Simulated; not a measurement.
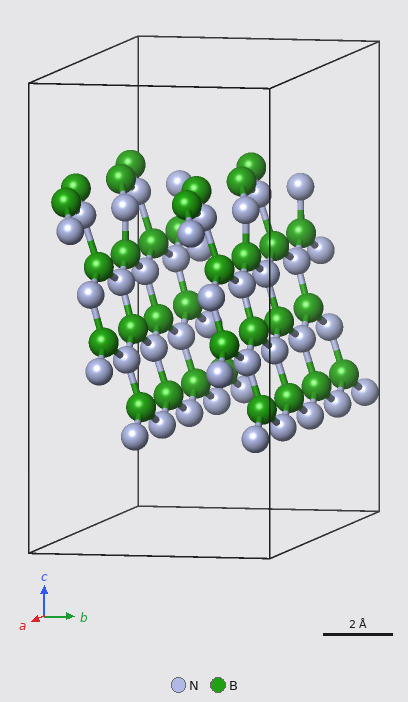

Figure 1. The starting structure (ball-and-stick view of the 2 × 2 repeat of the cell, with the vacuum cut short, seen slightly off an axis; bonded neighbours outside the cell are drawn too). An atom can appear more than once, as a periodic image.

# Geometry relaxation, with input and output: BN (part 1 of 3)

BN (slab, 16 atoms in the cell), computed with DFT PBE+D3(BJ), scalar-relativistic, plane waves, PAW, no spin polarisation.

The structure derives from a Materials Project entry. The input holds or restrains some coordinates. Forces given for the steps count only the free coordinates. It belongs to a series of runs on one base structure; here: upper atoms moved at random (sigma 0.25 Å), then relaxed.

## Input file
```yaml
crystal:
  lattice:
    - [5.0103703611, 0.0, 0.0]
    - [-0.6275467958, 3.5114735976, 0.0]
    - [0.0, 0.0, 21.8825757388]
  atoms:
    - { symbol: "N", position: [0.984431082, 0.8725998096, 0.3427384459] }
    - { symbol: "N", position: [0.484431082, 0.8725998096, 0.3427384459] }
    - { symbol: B, position: [0.2264786328, 0.808858203, 0.3742060777] }
    - { symbol: B, position: [0.7264786328, 0.808858203, 0.3742060777] }
    - { symbol: "N", position: [0.7109923751, 0.6814784385, 0.4370902713] }
    - { symbol: "N", position: [0.2109923751, 0.6814784385, 0.4370902713] }
    - { symbol: B, position: [0.9565205741, 0.6025402717, 0.4679569207] }
    - { symbol: B, position: [0.4576044761, 0.6197527648, 0.4706155928] }
    - { symbol: "N", position: [0.4267961829, 0.5085853115, 0.5323370389] }
    - { symbol: "N", position: [0.9461740923, 0.4897492761, 0.5315802118] }
    - { symbol: B, position: [0.6802768127, 0.4369743165, 0.5606226764] }
    - { symbol: B, position: [0.1835177776, 0.4338947892, 0.5620600166] }
    - { symbol: "N", position: [0.2030527076, 0.4377082918, 0.6255687743] }
    - { symbol: "N", position: [0.6727146948, 0.2980511046, 0.6297986161] }
    - { symbol: B, position: [0.4246979968, 0.1305102776, 0.6574972793] }
    - { symbol: B, position: [0.8769940613, 0.2561589917, 0.65330745] }
basis:
  ecutwfc: 420
kpoints:
  mp_grid: { grid: [6, 8, 1] }
hamiltonian:
  xc: pbe
  dispersion: d3bj
scf:
  occupations: { method: gaussian, width: 0.05 }
output:
  forces: true
  eigenvalues: true
  write_density: true
  write_potential: true
  elf: true
  volumetric_format: npy
relax:
  adjacent_minimum: "off"
  f_tol: 0.02
  max_steps: 90
  constraints: [{ sites: [0, 1, 2, 3, 4, 5] }]
efield:
  axis: 3
  dipole_correction: true
  ramp_width: 0.04
```

Machine: 2 threads of AMD EPYC (Zen 3), 189 GiB of memory available, shared host.

Run as:
```bash
dft run input.yaml --threads 2 --pin off --max-ram 5120MiB --backend cpu --events-out ev --progress --plain --runs-dir out
```

## Output
```
Engine: dft, x86_64-unknown-linux-gnu
Pseudopotentials: kind: paw
Pseudopotential: N, paw, valence charge 5, recommended cutoff 420 eV (normal), N.paw
Pseudopotential: B, paw, valence charge 3, recommended cutoff 420 eV (normal), B.paw
Functional definition: PBE
  parameter kappa = 0.804
  parameter beta = 0.06672455060314922
  exchange = pbe_x(kappa = kappa, mu = beta*pi^2/3)
  correlation = pbe_c(beta = beta)
Crystal: 16 atoms, lattice volume = 384.997 Å³
Basis set: ecut = 420 eV, 7509 PW (Γ), exchange–correlation on 72×48×300 points (8 copies of the dense FFT grid, shifted against one another)
Bands: 48, of which v1, the nominal top of the filled ones, is band 32 counted from 1 (31 counted from 0)
Symmetry: 1 space group operations
Space group: P1 (ITA 1), of the structure as read, at distance tolerance 7.3e-5 Å
k-points: 26 of 48 (time reversal used)
Non-local potential: N, projectors of the file, l = 0: 2, l = 1: 2, l = 2: 1
Non-local potential: B, projectors of the file, l = 0: 2, l = 1: 2, l = 2: 1
PAW form: soft (Blöchl's): semilocal exchange-correlation on the pseudo side does not see the compensation charge
PAW one-centre angular grid: N, 110 points (default); XC on 64 Gauss nodes
PAW one-centre angular grid: B, 110 points (default); XC on 64 Gauss nodes
Initial density: superposition of atomic densities (neutral atoms: chi_scale 0, normalization atom), corrected by the library's trained network
Initial wavefunctions: pseudopotential atomic-orbital guess
Functional: x = pbe(κ = 0.804, μ = 0.2195149727645171), c = pbe(β = 0.06672455060314922)
SCF iter   1: F=—  HF=-4323.963551 eV  |F-HF|=—  |Δ(HF+E_count)|=         —  Δρ=2.79e-2  dr2=3.20e1  ethr=1.77e-3  p=0.307 e·Å  D=1.44e-1 V/Å  ΔV_dip=-3.16 eV  dr2_dipole=1.64e1  V_vac-E_F(+/−)=5.21/8.36 eV  ⟨swp⟩=9.9  Hψ=7804  notcnv=0  defer=161
efield: sawtooth ramp at fractional position 0.9801 (placed from the atoms, in the widest stretch of the axis that holds none; the zero of the levels goes with the place), width 0.0400; the density the first Hamiltonian is built on has a dipole p = 0.307 e·Å; the dipole correction subtracts the counter field D = 1.44e-1 V/Å, which shifts the + side's vacuum level by -3.16 eV against the − side's; the planar-averaged density in the ramp window peaks in size at 3.1e-5 e/Å³
preconditioner: auto → LDOS  [metal: Δε(μ)=0.038 eV  Ē_g=13.221 eV  σ=0.050 eV  W_gap=0.39  n_scr=52 (ndim 8)  ℏωp=15.1 eV  f_vac=0.548  D(μ)=3.91/eV (n_scr^D=14)  β→1.0]
SCF iter   2: F=—  HF=-4326.082514 eV  |F-HF|=—  |Δ(HF+E_count)|=    2.12e0  Δρ=7.24e-2  dr2=1.15e2  ethr=1.77e-3  p=0.465 e·Å  D=2.19e-1 V/Å  ΔV_dip=-4.78 eV  dr2_dipole=5.99e1  V_vac-E_F(+/−)=4.04/8.83 eV  ⟨swp⟩=3.0  Hψ=2394  notcnv=0  defer=261  recentre
SCF iter   3: F=—  HF=-4324.737025 eV  |F-HF|=—  |Δ(HF+E_count)|=    1.35e0  Δρ=4.60e-2  dr2=9.76e1  ethr=1.77e-3  p=0.478 e·Å  D=2.25e-1 V/Å  ΔV_dip=-4.92 eV  dr2_dipole=5.30e1  V_vac-E_F(+/−)=3.87/8.79 eV  ⟨swp⟩=3.0  Hψ=2388  notcnv=0  defer=264
SCF iter   4: F=—  HF=-4323.398404 eV  |F-HF|=—  |Δ(HF+E_count)|=    1.34e0  Δρ=1.33e-2  dr2=1.46e0  ethr=1.77e-3  p=0.350 e·Å  D=1.64e-1 V/Å  ΔV_dip=-3.60 eV  dr2_dipole=2.52e-1  V_vac-E_F(+/−)=4.92/8.52 eV  ⟨swp⟩=2.3  Hψ=1559  notcnv=0  defer=234
SCF iter   5: F=—  HF=-4323.288577 eV  |F-HF|=—  |Δ(HF+E_count)|=   1.10e-1  Δρ=5.01e-3  dr2=4.63e-1  ethr=1.77e-3  p=0.343 e·Å  D=1.61e-1 V/Å  ΔV_dip=-3.52 eV  dr2_dipole=2.44e-1  V_vac-E_F(+/−)=4.98/8.51 eV  ⟨swp⟩=2.0  Hψ=1285  notcnv=0  defer=228
SCF iter   6: F=—  HF=-4323.342444 eV  |F-HF|=—  |Δ(HF+E_count)|=   5.39e-2  Δρ=1.12e-2  dr2=9.56e-1  ethr=7.23e-4  p=0.308 e·Å  D=1.45e-1 V/Å  ΔV_dip=-3.17 eV  dr2_dipole=6.12e-2  V_vac-E_F(+/−)=5.25/8.42 eV  ⟨swp⟩=2.3  Hψ=1437  notcnv=0  defer=237
SCF iter   7: F=—  HF=-4323.287349 eV  |F-HF|=—  |Δ(HF+E_count)|=   5.51e-2  Δρ=3.39e-3  dr2=1.01e-1  ethr=7.23e-4  p=0.307 e·Å  D=1.44e-1 V/Å  ΔV_dip=-3.16 eV  dr2_dipole=9.54e-3  V_vac-E_F(+/−)=5.22/8.39 eV  ⟨swp⟩=1.7  Hψ=1214  notcnv=0  defer=239
SCF iter   8: F=—  HF=-4323.282682 eV  |F-HF|=—  |Δ(HF+E_count)|=   4.67e-3  Δρ=1.37e-3  dr2=3.66e-2  ethr=1.58e-4  p=0.306 e·Å  D=1.44e-1 V/Å  ΔV_dip=-3.15 eV  dr2_dipole=1.96e-2  V_vac-E_F(+/−)=5.23/8.37 eV  ⟨swp⟩=1.2  Hψ=1014  notcnv=0  defer=245
SCF iter   9: F=—  HF=-4323.282450 eV  |F-HF|=—  |Δ(HF+E_count)|=   2.32e-4  Δρ=9.82e-4  dr2=1.86e-2  ethr=5.72e-5  p=0.299 e·Å  D=1.41e-1 V/Å  ΔV_dip=-3.08 eV  dr2_dipole=8.38e-3  V_vac-E_F(+/−)=5.28/8.36 eV  ⟨swp⟩=1.2  Hψ=1022  notcnv=0  defer=245
SCF iter  10: F=—  HF=-4323.282340 eV  |F-HF|=—  |Δ(HF+E_count)|=   1.10e-4  Δρ=6.48e-4  dr2=1.02e-2  ethr=2.91e-5  p=0.299 e·Å  D=1.40e-1 V/Å  ΔV_dip=-3.07 eV  dr2_dipole=4.53e-3  V_vac-E_F(+/−)=5.29/8.36 eV  ⟨swp⟩=1.0  Hψ=1000  notcnv=0  defer=245
SCF iter  11: F=—  HF=-4323.282266 eV  |F-HF|=—  |Δ(HF+E_count)|=   7.40e-5  Δρ=4.07e-4  dr2=9.24e-4  ethr=1.60e-5  p=0.298 e·Å  D=1.40e-1 V/Å  ΔV_dip=-3.06 eV  dr2_dipole=2.60e-4  V_vac-E_F(+/−)=5.30/8.36 eV  ⟨swp⟩=1.1  Hψ=1002  notcnv=0  defer=245
SCF iter  12: F=—  HF=-4323.282226 eV  |F-HF|=—  |Δ(HF+E_count)|=   3.98e-5  Δρ=2.72e-4  dr2=3.98e-4  ethr=1.44e-6  p=0.297 e·Å  D=1.40e-1 V/Å  ΔV_dip=-3.06 eV  dr2_dipole=5.45e-5  V_vac-E_F(+/−)=5.31/8.36 eV  ⟨swp⟩=1.9  Hψ=1415  notcnv=0  defer=245
SCF iter  13: F=—  HF=-4323.282224 eV  |F-HF|=—  |Δ(HF+E_count)|=   2.23e-6  Δρ=1.31e-4  dr2=1.43e-4  ethr=6.23e-7  p=0.297 e·Å  D=1.39e-1 V/Å  ΔV_dip=-3.05 eV  dr2_dipole=2.48e-5  V_vac-E_F(+/−)=5.31/8.36 eV  ⟨swp⟩=1.8  Hψ=1143  notcnv=0  defer=245
SCF iter  14: F=—  HF=-4323.282228 eV  |F-HF|=—  |Δ(HF+E_count)|=   4.50e-6  Δρ=6.17e-5  dr2=2.06e-5  ethr=2.23e-7  p=0.297 e·Å  D=1.40e-1 V/Å  ΔV_dip=-3.05 eV  dr2_dipole=1.34e-6  V_vac-E_F(+/−)=5.31/8.37 eV  ⟨swp⟩=1.8  Hψ=1195  notcnv=0  defer=245
iter 15 did not close the SCF: its close was put off until two iterations running show no level that it waits for move by more than its bar (scf_convergence_deferred on its scf_iter line)
SCF iter  15: F=-4323.282231 eV  HF=-4323.282230 eV  |F-HF|=7.53e-7  |Δ(HF+E_count)|=   1.72e-6  Δρ=3.14e-5  dr2=5.53e-6  ethr=1.56e-8  p=0.297 e·Å  D=1.40e-1 V/Å  ΔV_dip=-3.06 eV  dr2_dipole=7.86e-8  V_vac-E_F(+/−)=5.31/8.37 eV  ⟨swp⟩=26.9  Hψ=14006  notcnv=0
iter 16 did not close the SCF: its close was put off until two iterations running show no level that it waits for move by more than its bar (scf_convergence_deferred on its scf_iter line)
SCF iter  16: F=-4323.282232 eV  HF=-4323.282231 eV  |F-HF|=1.13e-6  |Δ(HF+E_count)|=   1.21e-6  Δρ=2.29e-5  dr2=2.81e-6  ethr=8.65e-9  p=0.297 e·Å  D=1.40e-1 V/Å  ΔV_dip=-3.06 eV  dr2_dipole=2.13e-8  V_vac-E_F(+/−)=5.31/8.37 eV  ⟨swp⟩=14.8  Hψ=10054  notcnv=0
SCF iter  17: F=-4323.282233 eV  HF=-4323.282232 eV  |F-HF|=6.75e-7  |Δ(HF+E_count)|=   1.10e-6  Δρ=1.81e-5  dr2=1.48e-6  ethr=4.39e-9  p=0.297 e·Å  D=1.40e-1 V/Å  ΔV_dip=-3.06 eV  dr2_dipole=2.26e-7  V_vac-E_F(+/−)=5.31/8.37 eV  ⟨swp⟩=15.1  Hψ=9987  notcnv=0
SCF 1 converged in 17 iterations: F = -4323.282233 eV  dr2 = 1.48e-6
  greatest PAW one-centre occupation: 0.833 electrons in one spin orbital (limit 2), on the N atom at site 13 (counted from 0), in its partial waves of l = 0
relax step   1: F+E_penalty+E_count = -4323.28223301 eV  Δ(F+E_penalty+E_count) = +0.000e0 eV  max|allowed force component| = 1.550e1 eV/Å  Δτ_max = 0.0000 Å  (17 SCF iters, dr2 threshold 1.00e-5 eV, accepted)
Initial density: handed on by an earlier stage of this run
Initial wavefunctions: those handed on with the density
iter 1 solved again at ethr=1.67e-3 eV; its pass at ethr=3.10e-3 eV (dr2=1.07e0 eV) is discarded
SCF iter   1: F=—  HF=-4327.005215 eV  |F-HF|=—  |Δ(HF+E_count)|=         —  Δρ=1.77e-2  dr2=1.10e0  ethr=1.67e-3  p=0.297 e·Å  D=1.40e-1 V/Å  ΔV_dip=-3.06 eV  dr2_dipole=2.20e-2  V_vac-E_F(+/−)=5.32/8.38 eV  ⟨swp⟩=1.0  Hψ=5425  notcnv=0  defer=156
efield: sawtooth ramp at fractional position 0.9801 (handed on by an earlier solve), width 0.0400; the density the first Hamiltonian is built on has a dipole p = 0.297 e·Å; the dipole correction subtracts the counter field D = 1.40e-1 V/Å, which shifts the + side's vacuum level by -3.06 eV against the − side's; the planar-averaged density in the ramp window peaks in size at 1.7e-6 e/Å³
preconditioner: auto → LDOS  [metal: Δε(μ)=0.004 eV  Ē_g=13.290 eV  σ=0.050 eV  W_gap=0.04  n_scr=52 (ndim 8)  ℏωp=15.1 eV  f_vac=0.543  D(μ)=19.05/eV (n_scr^D=184)  β→1.0]
SCF iter   2: F=—  HF=-4326.751173 eV  |F-HF|=—  |Δ(HF+E_count)|=   2.54e-1  Δρ=8.43e-3  dr2=3.49e-1  ethr=1.67e-3  p=0.288 e·Å  D=1.36e-1 V/Å  ΔV_dip=-2.97 eV  dr2_dipole=5.22e-3  V_vac-E_F(+/−)=5.40/8.37 eV  ⟨swp⟩=3.0  Hψ=2101  notcnv=0  defer=156
SCF iter   3: F=—  HF=-4326.671425 eV  |F-HF|=—  |Δ(HF+E_count)|=   7.97e-2  Δρ=2.28e-3  dr2=2.75e-2  ethr=5.45e-4  p=0.286 e·Å  D=1.34e-1 V/Å  ΔV_dip=-2.94 eV  dr2_dipole=9.87e-4  V_vac-E_F(+/−)=5.43/8.37 eV  ⟨swp⟩=3.0  Hψ=1970  notcnv=0  defer=203
SCF iter   4: F=—  HF=-4326.668187 eV  |F-HF|=—  |Δ(HF+E_count)|=   3.24e-3  Δρ=9.48e-4  dr2=4.85e-3  ethr=4.29e-5  p=0.283 e·Å  D=1.33e-1 V/Å  ΔV_dip=-2.92 eV  dr2_dipole=1.08e-3  V_vac-E_F(+/−)=5.45/8.36 eV  ⟨swp⟩=2.0  Hψ=1996  notcnv=0  defer=256
SCF iter   5: F=—  HF=-4326.668419 eV  |F-HF|=—  |Δ(HF+E_count)|=   2.31e-4  Δρ=5.94e-4  dr2=1.28e-3  ethr=7.58e-6  p=0.282 e·Å  D=1.32e-1 V/Å  ΔV_dip=-2.90 eV  dr2_dipole=1.53e-5  V_vac-E_F(+/−)=5.47/8.37 eV  ⟨swp⟩=2.2  Hψ=1662  notcnv=0  defer=256
SCF iter   6: F=—  HF=-4326.668457 eV  |F-HF|=—  |Δ(HF+E_count)|=   3.82e-5  Δρ=3.94e-4  dr2=1.23e-3  ethr=2.01e-6  p=0.280 e·Å  D=1.32e-1 V/Å  ΔV_dip=-2.88 eV  dr2_dipole=3.41e-4  V_vac-E_F(+/−)=5.48/8.36 eV  ⟨swp⟩=2.5  Hψ=1779  notcnv=0  defer=256
SCF iter   7: F=—  HF=-4326.668414 eV  |F-HF|=—  |Δ(HF+E_count)|=   4.27e-5  Δρ=2.10e-4  dr2=3.22e-4  ethr=1.92e-6  p=0.280 e·Å  D=1.31e-1 V/Å  ΔV_dip=-2.88 eV  dr2_dipole=4.38e-6  V_vac-E_F(+/−)=5.49/8.36 eV  ⟨swp⟩=1.0  Hψ=1023  notcnv=0  defer=256
SCF iter   8: F=—  HF=-4326.668425 eV  |F-HF|=—  |Δ(HF+E_count)|=   1.07e-5  Δρ=1.68e-4  dr2=1.96e-4  ethr=5.02e-7  p=0.280 e·Å  D=1.31e-1 V/Å  ΔV_dip=-2.87 eV  dr2_dipole=9.32e-7  V_vac-E_F(+/−)=5.49/8.36 eV  ⟨swp⟩=1.0  Hψ=1052  notcnv=0  defer=256
SCF iter   9: F=—  HF=-4326.668435 eV  |F-HF|=—  |Δ(HF+E_count)|=   1.04e-5  Δρ=1.18e-4  dr2=5.15e-5  ethr=1.56e-7  p=0.279 e·Å  D=1.31e-1 V/Å  ΔV_dip=-2.87 eV  dr2_dipole=5.49e-7  V_vac-E_F(+/−)=5.49/8.36 eV  ⟨swp⟩=24.7  Hψ=13991  notcnv=0
SCF iter  10: F=-4326.668407 eV  HF=-4326.668436 eV  |F-HF|=2.89e-5  |Δ(HF+E_count)|=   9.55e-7  Δρ=8.38e-5  dr2=4.08e-5  ethr=8.05e-8  p=0.279 e·Å  D=1.31e-1 V/Å  ΔV_dip=-2.87 eV  dr2_dipole=8.11e-6  V_vac-E_F(+/−)=5.49/8.36 eV  ⟨swp⟩=16.9  Hψ=11014  notcnv=0
SCF 2 converged in 10 iterations: F = -4326.668407 eV  dr2 = 4.08e-5
[... from here on the iterations of each SCF are left out, up to the last one ...]
relax step   2: F+E_penalty+E_count = -4326.66840732 eV  Δ(F+E_penalty+E_count) = -3.386e0 eV  max|allowed force component| = 5.063e0 eV/Å  Δτ_max = 0.1960 Å  (10 SCF iters, dr2 threshold 1.00e-4 eV, accepted)
efield: sawtooth ramp at fractional position 0.9801 (handed on by an earlier solve), width 0.0400; the density the first Hamiltonian is built on has a dipole p = 0.279 e·Å; the dipole correction subtracts the counter field D = 1.31e-1 V/Å, which shifts the + side's vacuum level by -2.87 eV against the − side's; the planar-averaged density in the ramp window peaks in size at 2.3e-6 e/Å³
preconditioner: auto → LDOS  [metal: Δε(μ)=0.001 eV  Ē_g=13.472 eV  σ=0.050 eV  W_gap=0.01  n_scr=52 (ndim 8)  ℏωp=15.1 eV  f_vac=0.542  D(μ)=17.81/eV (n_scr^D=164)  β→1.0]
SCF 3 converged in 10 iterations: F = -4327.842109 eV  dr2 = 1.95e-5
relax step   3: F+E_penalty+E_count = -4327.84210863 eV  Δ(F+E_penalty+E_count) = -1.174e0 eV  max|allowed force component| = 1.712e0 eV/Å  Δτ_max = 0.1950 Å  (10 SCF iters, dr2 threshold 1.00e-4 eV, accepted)
efield: sawtooth ramp at fractional position 0.9801 (handed on by an earlier solve), width 0.0400; the density the first Hamiltonian is built on has a dipole p = 0.289 e·Å; the dipole correction subtracts the counter field D = 1.36e-1 V/Å, which shifts the + side's vacuum level by -2.98 eV against the − side's; the planar-averaged density in the ramp window peaks in size at 1.1e-6 e/Å³
preconditioner: auto → LDOS  [metal: Δε(μ)=0.011 eV  Ē_g=13.486 eV  σ=0.050 eV  W_gap=0.12  n_scr=52 (ndim 8)  ℏωp=15.1 eV  f_vac=0.543  D(μ)=17.10/eV (n_scr^D=148)  β→1.0]
SCF 4 converged in 9 iterations: F = -4328.018720 eV  dr2 = 1.40e-5
  Residual-converged pass: ⟨swp⟩=1.1  Hψ=1354  notcnv=0  max |occ|·‖R‖ = 7.1e-9 eV (tolerance 1.0e-8 eV)  dr2=1.40e-5  dr2_onsite=3.11e-7  max |Δocc| = 2.8e-10
```

Run time: the PBE+D3(BJ) relaxation behind this (16 atoms in its input) took 11 min of wall time on 2 threads of AMD EPYC (Zen 3). The machine was shared, and the program was a development build.
